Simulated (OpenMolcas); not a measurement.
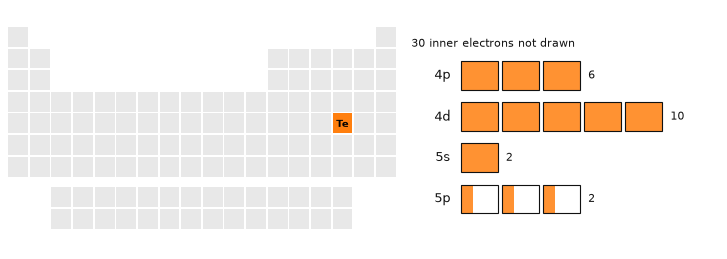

**Figure 1.** Left, the place of tellurium in the periodic table; right, the outer shells of the leading configuration of the lowest level: a box for each of the 2l + 1 orbitals, shaded by the share of the shell that is filled, with the electron count at the right.

# Multiconfigurational calculation for Te²⁺

System: Te²⁺.
Method: state-averaged SS-CASPT2, IPEA shift 0.15, closed shells 4d 5s correlated, active space 2 electrons in the shell 5p, basis ANO-RCC-VTZP, X2C scalar Hamiltonian, spin-orbit coupling by RASSI with atomic mean-field integrals (OpenMolcas).

## The input
```
&GATEWAY
Coord
1

Te 0.0 0.0 0.0
Basis=ANO-RCC-VTZP
Group=XYZ
NoMove
AngMom=0.0 0.0 0.0
AMFI
RX2C
&SEWARD
&RASSCF
FileOrb=start.orb
Symmetry=1
Spin=3
nActEl=2 0 0
Inactive=15 9
Ras2=0 3
CIRoot=3 3 1
SDav=3
CIMx=300
Iter=120 100
PrWF=0.3
OrbListing=Nothing
MaxOrb=0
Atom
>>> COPY $Project.JobIph JOB001
&RASSCF
FileOrb=start.orb
Symmetry=1
Spin=1
nActEl=2 0 0
Inactive=15 9
Ras2=0 3
CIRoot=6 6 1
SDav=6
CIMx=300
Iter=120 100
PrWF=0.3
OrbListing=Nothing
MaxOrb=0
Atom
>>> COPY $Project.JobIph JOB002
&RASSI
NrOfJobIphs=2 3 6
1 2 3
1 2 3 4 5 6
IphNames
JOB001
JOB002
EJob
SpinOrbit
DIPRint=1.0
SOCoupling=1000.0
Subsets=2
MEES
Property=10
'ANGMOM' 1 'ANGMOM' 2 'ANGMOM' 3 'MLTPL  1' 1 'MLTPL  1' 2 'MLTPL  1' 3
'AMFI' 1 'AMFI' 2 'AMFI' 3 'MLTPL  2' 6
SOProperty=3
'ANGMOM' 1 'ANGMOM' 2 'ANGMOM' 3
>>> COPY JOB001 $Project.JobIph
&CASPT2
Multistate=3 1 2 3
NoMult
Frozen=9 9
IPEA=0.15
MaxIter=60
WThr=0.0 0.3 0.05
PrWF=0.5
NoMix
>>> COPY JOB002 $Project.JobIph
&CASPT2
Multistate=6 1 2 3 4 5 6
NoMult
Frozen=9 9
IPEA=0.15
MaxIter=60
WThr=0.0 0.3 0.05
PrWF=0.5
NoMix
```

The file start.orb holds starting orbitals from an earlier step. A driver script formed the levels outside the program, from RASSI's spin-orbit matrix and the CASPT2 energies (for multi-state variants, the effective Hamiltonian), averaged over the components of each term or state. The log and the time are those of the CASPT2 step.

Launched with:
```bash
OMP_NUM_THREADS=1 MOLCAS_MEM=2252 MOLCAS_PROJECT=a pymolcas a.inp > a.log  # once for each step of the input, in one work folder
```

## The program's output (extracts)
```
--- CASPT2 ---
Orbital specifications:
      -----------------------

      Symmetry species                           1   2
                                                ag  au
      Frozen orbitals                            9   9
      Inactive orbitals                          6   0
      Active orbitals                            0   3
      Secondary orbitals                        21  20
      Deleted orbitals                           0   0
      Number of basis functions                 36  32
Type of calculation                        SS-CASPT2
      Fock operator                              state-specific
      IPEA shift                                 0.15
      Real shift                                 0.00
      Imaginary shift                            0.00
      The input orbitals will be transformed to quasi-canonical
Reference energy:       -6789.8835921328
      E2 (Non-variational):      -0.4912251539
      E2 (Variational):          -0.4912251313
      Total energy:           -6790.3748172641
      Residual norm:              0.0000003507
      Reference weight:           0.92017
      Contributions to the CASPT2 correlation energy
      Active & Virtual Only:         -0.0049899330
      One Inactive Excited:          -0.0793392054
      Two Inactive Excited:          -0.4068960155
Reference energy:       -6789.8835921328
      E2 (Non-variational):      -0.4912251539
      E2 (Variational):          -0.4912251313
      Total energy:           -6790.3748172641
      Residual norm:              0.0000003507
      Reference weight:           0.92017
      Contributions to the CASPT2 correlation energy
      Active & Virtual Only:         -0.0049899330
      One Inactive Excited:          -0.0793392054
      Two Inactive Excited:          -0.4068960155
::    CASPT2 Root  1     Total energy:  -6790.37481726
::    CASPT2 Root  2     Total energy:  -6790.37481726
::    CASPT2 Root  3     Total energy:  -6790.37481726
--- CASPT2 ---
Orbital specifications:
      -----------------------

      Symmetry species                           1   2
                                                ag  au
      Frozen orbitals                            9   9
      Inactive orbitals                          6   0
      Active orbitals                            0   3
      Secondary orbitals                        21  20
      Deleted orbitals                           0   0
      Number of basis functions                 36  32
Type of calculation                        SS-CASPT2
      Fock operator                              state-specific
      IPEA shift                                 0.15
      Real shift                                 0.00
      Imaginary shift                            0.00
      The input orbitals will be transformed to quasi-canonical
Reference energy:       -6789.8343192749
      E2 (Non-variational):      -0.5025956789
      E2 (Variational):          -0.5025956655
      Total energy:           -6790.3369149404
      Residual norm:              0.0000002204
      Reference weight:           0.91268
      Contributions to the CASPT2 correlation energy
      Active & Virtual Only:         -0.0129427616
      One Inactive Excited:          -0.0821457474
      Two Inactive Excited:          -0.4075071699
Reference energy:       -6789.8343192749
      E2 (Non-variational):      -0.5028359082
      E2 (Variational):          -0.5028358926
      Total energy:           -6790.3371551675
      Residual norm:              0.0000002398
      Reference weight:           0.91249
      Contributions to the CASPT2 correlation energy
      Active & Virtual Only:         -0.0129370505
      One Inactive Excited:          -0.0821616609
      Two Inactive Excited:          -0.4077371967
::    CASPT2 Root  1     Total energy:  -6790.33691494
::    CASPT2 Root  2     Total energy:  -6790.33715517
::    CASPT2 Root  3     Total energy:  -6790.33701049
::    CASPT2 Root  4     Total energy:  -6790.33693607
::    CASPT2 Root  5     Total energy:  -6790.33688970
::    CASPT2 Root  6     Total energy:  -6790.27711647
```

## Spin-orbit levels, grouped by J and assigned

```
Configuration  Level  E (cm⁻¹)  LS purity (%)  Landé g
          5p²    ³P₀         0             94        –
          5p²    ³P₁     4,131            100    1.501
          5p²    ³P₂     7,432             82    1.413
          5p²    ¹D₂    16,470             82    1.088
          5p²    ¹S₀    29,700             94        –
```

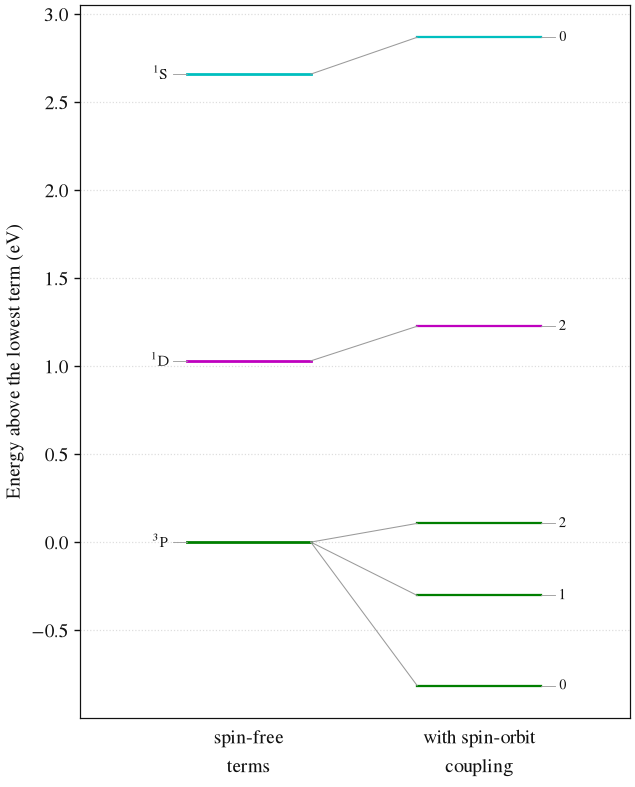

**Figure 2.** Terms of Te²⁺ without and with spin-orbit coupling; numbers at the right are J. ³P (at 0) splits over 0.921 eV into J = 0, 1, 2 from the bottom up (normal); ¹D (at 1.03 eV) gives the one level J = 2; ¹S (at 2.66 eV) gives the one level J = 0. The ground level lies 0.815 eV below the lowest term.

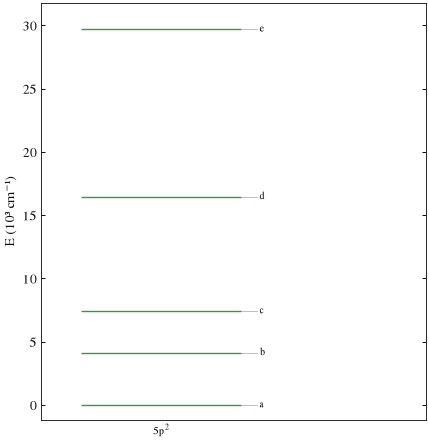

**Figure 3.** The lowest computed levels of Te²⁺, 5 of them lettered. a: 5p² ³P₀ at 0; b: 5p² ³P₁ at 4,130 cm⁻¹; c: 5p² ³P₂ at 7,430 cm⁻¹; d: 5p² ¹D₂ at 16,500 cm⁻¹; e: 5p² ¹S₀ at 29,700 cm⁻¹.

## Key numbers

- outcome: converged
- lowest level: 5p² ³P₀
- first excited level: 5p² ³P₁, 4,131 cm⁻¹ (measured: 4,757)
- energy of the lowest spin-free term: −6790.37482 hartree
- energy of the lowest spin-orbit level: −6790.40477 hartree
- CASPT2 correlation energy: −0.4912 hartree
- largest spread among components of a term: 58.3 cm⁻¹
- lowest reference weight: 0.905
- hardware: 1 CPU thread, shared host
- wall time: 1.4 s

## Remarks

The components of ¹D, which symmetry makes degenerate, are split by 58 cm⁻¹ in CASPT2. This is an artefact; the levels of such states rest on averages and are uncertain by about as much. To bear in mind: closed s shell leaves the highest p terms too high; only configurations of the active space are included.
